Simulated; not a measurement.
## AlGaN$_{2}$: single-point calculation

System: AlGaN$_{2}$ (4 atoms in the cell).
Method: DFT r2SCAN, scalar-relativistic, plane waves, PAW, no spin polarisation.

The structure derives from a Materials Project entry. It belongs to a series of runs on one base structure; here: atom 1 (Al) moved -0.200 A along Cartesian [1 1 1]. Figures and captions count atoms from 1; the log counts them from 0 in places.

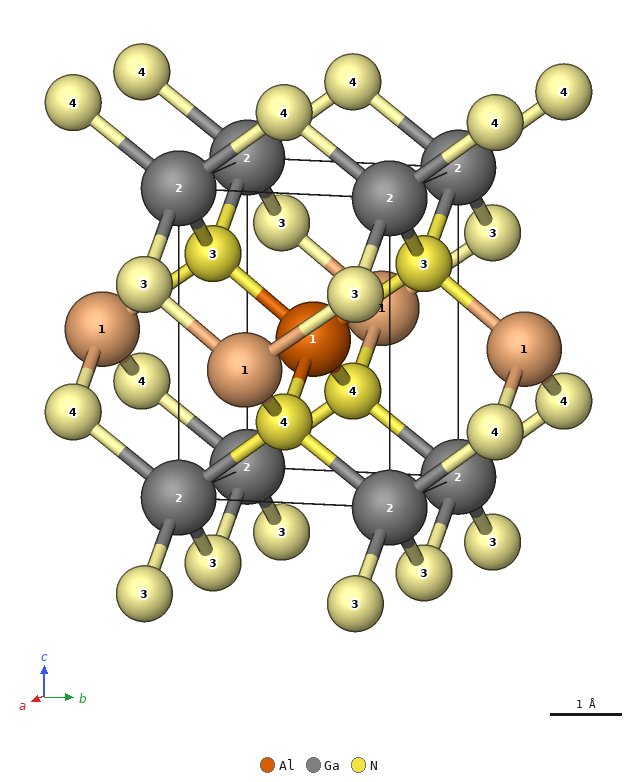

**Figure 1.** The structure as given in the input (ball-and-stick view of the cell of the calculation, seen slightly off an axis; neighbours outside the cell are drawn fainter; atoms are numbered from 1 in the order of the input). Near neighbours in the crystal (not all of them lie inside the picture): Al has 4 N at 1.74 to 2.06 Å; Ga has 4 N at 1.95 Å; N has 2 Al at 1.74 to 2.06 Å and 2 Ga at 1.95 Å.

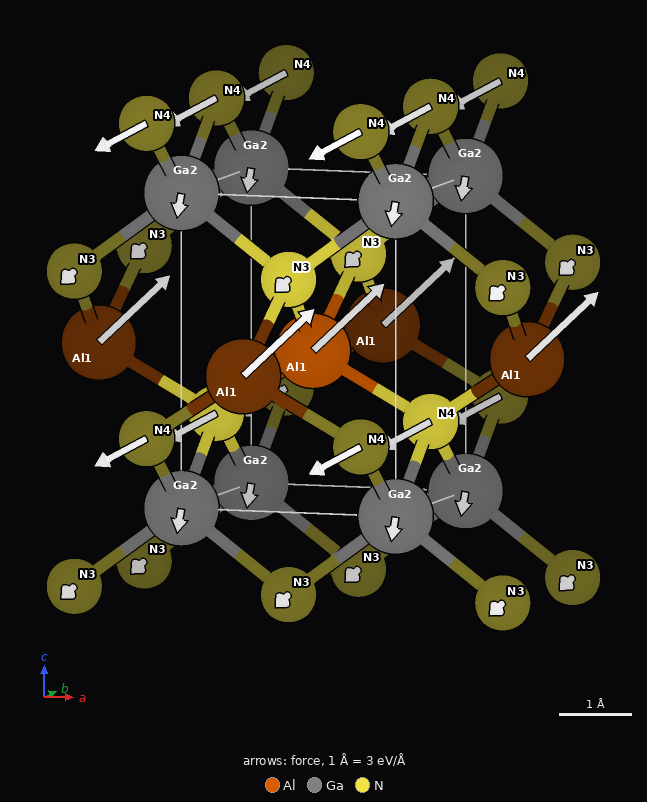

**Figure 2.** Forces on the atoms as white arrows (ball-and-stick view of the cell of the calculation, seen slightly off an axis; neighbours outside the cell are drawn fainter; atoms are numbered from 1 in the order of the input). The largest act on Al1 (4.22 eV/Å); N4 (2.68 eV/Å). The geometry is not a stationary point of this energy.

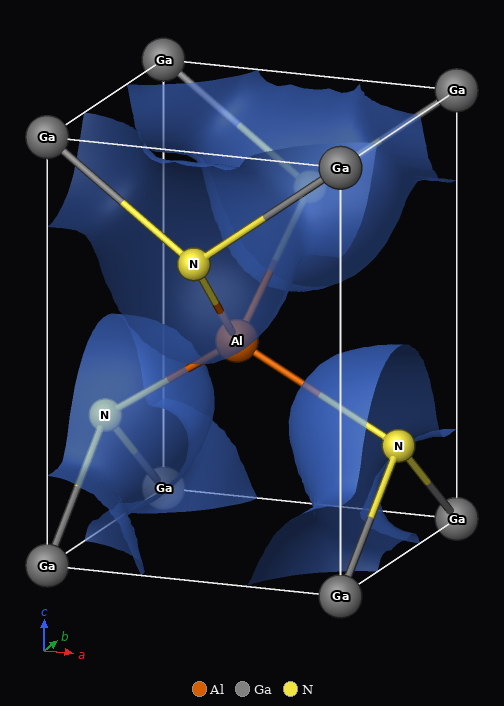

**Figure 3.** Isosurface of the valence charge density (pseudo) at 0.4 e/Å³ (blue), seen slightly off an axis. Sticks mark near contacts. The outline is the cell set on symmetry axes. At this value the density is joined into sheets; it holds about 80 % of the electrons treated as valence (semicore included). On the grid the lowest density along these lines, outside the cores, is 0.73 e/Å³ (Al–N, 1.74 Å), 0.71 e/Å³ (Ga–N, 1.95 Å), 0.6 e/Å³ (Al–N, 1.87 Å) and 0.53 e/Å³ (Al–N, 1.93 Å). The fields are those of the smooth PAW valence density.

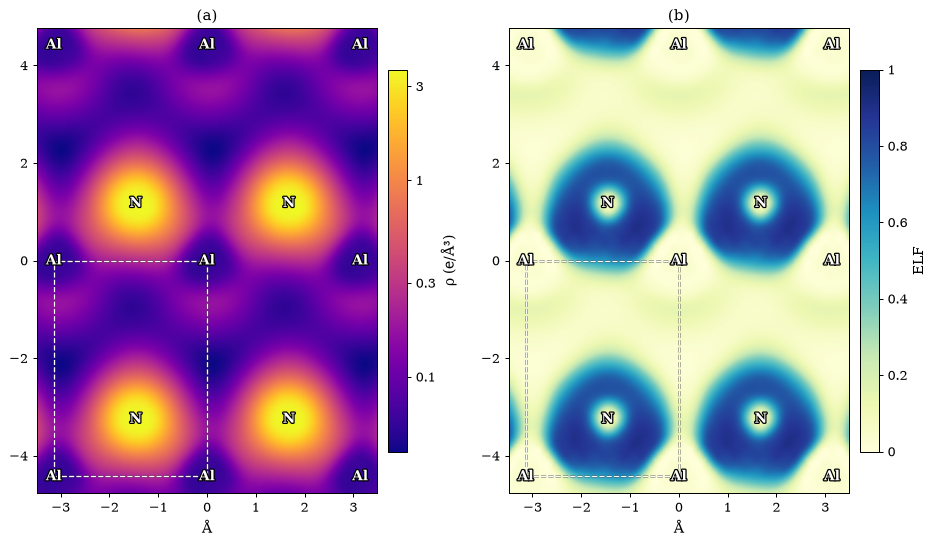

**Figure 4.** (a) valence pseudo-density; (b) electron localisation function on the (100) plane of the conventional cell. The section cuts through Al and N sites. Away from the nuclei the density in this plane falls to 0.04 e/Å³ at its lowest.

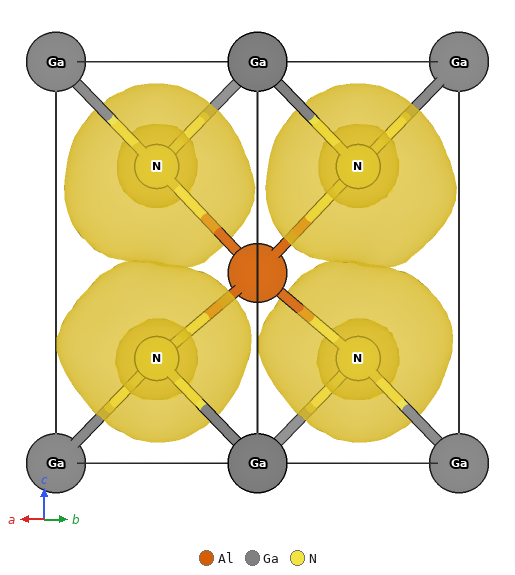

**Figure 5.** Isosurface of the ELF at 0.7 (yellow), seen along [110]. Core shells and regions of very low density are left out. Sticks mark near contacts. The outline is the cell set on symmetry axes. Values along the shortest contacts: Ga–N (1.95 Å): the ELF is about 0.45 at the midpoint.

The input and output of the run follow.

Input:
```yaml
crystal:
  lattice:
    - [3.1385264252, 0.0, 0.0]
    - [0.0, 3.1385264252, 0.0]
    - [0.0, 0.0, 4.4223567397]
  atoms:
    - { symbol: Al, position: [0.4632088317, 0.4632088317, 0.4738894755] }
    - { symbol: Ga, position: [0.0, 0.0, 0.0] }
    - { symbol: "N", position: [0.5, 0.0, 0.7390831718] }
    - { symbol: "N", position: [0.0, 0.5, 0.2609168282] }
basis:
  ecutwfc: 500
kpoints:
  mp_grid: { grid: [8, 8, 6] }
hamiltonian:
  xc: r2scan
scf:
  occupations: { method: gaussian, width: 0.05 }
output:
  forces: true
  stress: true
  eigenvalues: true
  write_density: true
  write_potential: true
  elf: true
  volumetric_format: npy
```

Launch command:
```bash
dft run input.yaml --threads 1 --pin off --max-ram 2560MiB --backend cpu --events-out ev --progress --plain --runs-dir out
```

What the program printed:
```
Engine: dft, x86_64-unknown-linux-gnu
Pseudopotentials: kind: paw
Pseudopotential: Al, paw, valence charge 3, recommended cutoff 500 eV (meta_gga), Al.paw
Pseudopotential: Ga, paw, valence charge 13, recommended cutoff 500 eV (meta_gga), Ga.paw
Pseudopotential: N, paw, valence charge 5, recommended cutoff 500 eV (meta_gga), N.paw
Functional definition: r2SCAN
  parameter k0 = 0.174
  parameter k1 = 0.065
  parameter a1 = 4.9479
  exchange = r2scan_x(k0 = k0, k1 = k1, a1 = a1)
  correlation = r2scan_c
Crystal: 4 atoms, lattice volume = 43.562 Å³
Basis set: ecut = 500 eV, 1093 PW (Γ), exchange–correlation on 96×96×144 points (64 copies of the dense FFT grid, shifted against one another)
Bands: 17, of which v1, the nominal top of the filled ones, is band 13 counted from 1 (12 counted from 0)
Symmetry: 1 space group operations
Space group: P1 (ITA 1), of the structure as read, at distance tolerance 3.5e-5 Å
k-points: 196 of 384 (time reversal used)
Non-local potential: Al, projectors of the file, l = 0: 2, l = 1: 2, l = 2: 1
Non-local potential: Ga, projectors of the file, l = 0: 2, l = 1: 2, l = 2: 3, l = 3: 1
Non-local potential: N, projectors of the file, l = 0: 2, l = 1: 2, l = 2: 1
PAW form: soft (Blöchl's): semilocal exchange-correlation on the pseudo side does not see the compensation charge
PAW frozen core: Al, regenerated for the run's functional (the file was generated under x = pbe(κ = 0.804, μ = 0.2195149727645171), c = pbe(β = 0.06672455060314922))
PAW frozen core: Ga, regenerated for the run's functional (the file was generated under x = pbe(κ = 0.804, μ = 0.2195149727645171), c = pbe(β = 0.06672455060314922))
PAW frozen core: N, regenerated for the run's functional (the file was generated under x = pbe(κ = 0.804, μ = 0.2195149727645171), c = pbe(β = 0.06672455060314922))
PAW one-centre angular grid: Al, 302 points (default); XC on 160 Gauss nodes
PAW one-centre angular grid: Ga, 590 points (default); XC on 160 Gauss nodes
PAW one-centre angular grid: N, 302 points (default); XC on 160 Gauss nodes
Initial density: superposition of atomic densities (neutral atoms: chi_scale 0, normalization atom), corrected by the library's trained network
Initial wavefunctions: pseudopotential atomic-orbital guess
Functional: x = r2scan, c = r2scan; τ floored in thin density (d = 2e-4 eV/Å³)
SCF iter   1: F=—  HF=-5104.316917 eV  |F-HF|=—  |Δ(HF+E_count)|=         —  Δρ=9.92e-3  dr2=2.63e-2  dr2_τ=2.59e-1  ethr=1.77e-3  ⟨swp⟩=5.5  Hψ=17221  notcnv=0
preconditioner: auto → none  [insulator: Δε(μ)=2.908 eV  Ē_g=16.719 eV  σ=0.050 eV  W_gap=1.00  n_scr=14 (ndim 8)  ℏωp=28.7 eV  f_vac=0.000  D(μ)=0.00/eV (n_scr^D=0)  ε∞_Penn≈3.9]
SCF iter   2: F=—  HF=-5104.416169 eV  |F-HF|=—  |Δ(HF+E_count)|=   9.93e-2  Δρ=4.52e-3  dr2=5.01e-3  dr2_τ=2.46e-4  ethr=1.01e-4  ⟨swp⟩=2.2  Hψ=8267  notcnv=0
SCF iter   3: F=—  HF=-5104.416039 eV  |F-HF|=—  |Δ(HF+E_count)|=   1.29e-4  Δρ=2.75e-3  dr2=1.30e-3  dr2_τ=8.94e-5  ethr=1.93e-5  ⟨swp⟩=2.0  Hψ=6153  notcnv=0
SCF iter   4: F=—  HF=-5104.416068 eV  |F-HF|=—  |Δ(HF+E_count)|=   2.88e-5  Δρ=8.27e-4  dr2=3.31e-4  dr2_τ=7.09e-5  ethr=4.98e-6  ⟨swp⟩=2.8  Hψ=5992  notcnv=0
SCF iter   5: F=—  HF=-5104.416001 eV  |F-HF|=—  |Δ(HF+E_count)|=   6.73e-5  Δρ=2.41e-4  dr2=2.74e-5  dr2_τ=4.29e-6  ethr=1.27e-6  ⟨swp⟩=2.0  Hψ=5358  notcnv=0
SCF iter   6: F=—  HF=-5104.415994 eV  |F-HF|=—  |Δ(HF+E_count)|=   7.39e-6  Δρ=6.95e-5  dr2=1.19e-6  dr2_τ=1.03e-7  ethr=1.05e-7  ⟨swp⟩=2.2  Hψ=4572  notcnv=0
SCF iter   7: F=—  HF=-5104.415994 eV  |F-HF|=—  |Δ(HF+E_count)|=   1.26e-7  Δρ=3.51e-5  dr2=5.24e-7  dr2_τ=3.09e-8  ethr=4.57e-9  ⟨swp⟩=2.0  Hψ=5581  notcnv=0
SCF iter   8: F=-5104.415994 eV  HF=-5104.415994 eV  |F-HF|=8.81e-9  |Δ(HF+E_count)|=   6.87e-8  Δρ=6.77e-6  dr2=1.72e-8  dr2_τ=1.82e-10  ethr=3.85e-10  ⟨swp⟩=6.0  Hψ=20345  notcnv=0
SCF 1 converged in 8 iterations: F = -5104.415994 eV  dr2 = 1.72e-8
  greatest PAW one-centre occupation: 0.995 electrons in one spin orbital (limit 2), on the Ga atom at site 1 (counted from 0), in its partial waves of l = 2
SCF converged after 8 iterations
Free energy (F): -5104.415994 eV
Harris-Foulkes:  -5104.415994 eV  (|F-HF|=8.81e-9)
Internal energy: -5104.415994 eV  (E = F + TS)
E sigma→0 (E₀):  -5104.415994 eV
Fermi energy:    9.849949 eV
--- Per-component energies (eV) ---
  E_band       = -12.684567
  E_kinetic    = 408.061989
  E_local      = -2474.060940  (includes V_loc(G=0)·N_el)
  E_nonlocal   = 531.071351
  E_hartree    = 1123.353241
  E_xc         = -220.679376
  E_vxc        = -262.877157  (∫ρ·V_xc dr)
  E_paw        = -2739.836933  (= ΣΔE_a)
  E_vpaw       = -475.847868  (= ΣTr[D̂ρ^β])
  E_aug_tail   = -0.000014  (compensation charges beyond the density's cutoff)
  E_vtau       = 14.264140  (kinetic-family band-sum trace: ∫τ·v_τ [+ j·A + Jᵃ·Aᵃ] dr)
  E_ewald      = -1731.553004
  E_core_change = -0.772307  (= ΣΔE_core)
  E_smearing   = -0.000000  (= −TS)
  E_closure    = -0.000000  (closes the sum)
  Σ components = -5104.415994   (vs F -5104.415994, Δ=0.00e0)
--- Forces (eV/Å), atoms counted from 1 ---
  atom   1  Al     2.82836475     1.22534559     2.88073173
  atom   2  Ga    -0.14755614    -0.16897521    -1.09399461
  atom   3  N     -0.34347311    -0.88067804    -0.49659554
  atom   4  N     -2.33736266    -0.17570308    -1.29015816
  max |Σ_I F_I| component: 2.72e-5 eV/Å
--- Stress (GPa, compression-positive) ---
        6.958173      -1.192060       6.050254
       -1.192200      -0.909968      -2.086723
        6.050347      -2.086723       2.083975
  P = ⅓ Tr σ = 2.7107 GPa (27.107 kbar)
--- Band table (eV; the first three rows and the last of 196) ---
  k-point 0: bands = ["-8.2199", "-6.5482", "-5.2595", "-5.2416", "-5.1835", "-5.0279", "-4.1076", "2.5424", "5.4862", "5.8923", "7.8368", "8.2135", "8.3783", "11.3216", "12.4050", "16.4399", "20.2691"]
  k-point 1: bands = ["-8.1120", "-6.5907", "-5.2614", "-5.2435", "-5.1803", "-5.0279", "-4.3196", "2.8587", "5.5855", "6.0189", "7.3154", "8.0390", "8.1626", "11.8833", "12.8414", "16.5948", "19.7895"]
  k-point 2: bands = ["-7.8381", "-6.7303", "-5.2653", "-5.2475", "-5.1681", "-5.0278", "-4.7254", "3.6066", "5.8209", "6.2837", "6.3702", "7.6722", "7.6988", "12.9821", "13.8058", "16.9316", "18.5990"]
  k-point 195: bands = ["-6.8596", "-6.3934", "-5.2314", "-5.0808", "-5.0486", "-4.0169", "-3.6603", "2.8234", "3.5874", "4.1502", "4.8799", "4.9531", "5.1171", "14.4971", "15.3748", "17.7801", "19.7207"]
```

Results in brief:

- outcome: converged
- space group (tolerance 0.01 Å): P1 (1)
- electrons treated: 26
- free energy: −5104.4160 eV
- Fermi energy: 9.850 eV
- gap on the k-point mesh: 2.94 eV
- pressure: 2.71 GPa
- largest force (length of the vector): 4.219 eV/Å
- hardware: 1 thread of Intel Xeon @ 2.50GHz (Skylake/Cascade Lake), 189 GiB of memory available, shared host
- wall time: 94 s
- peak memory: 0.57 GiB
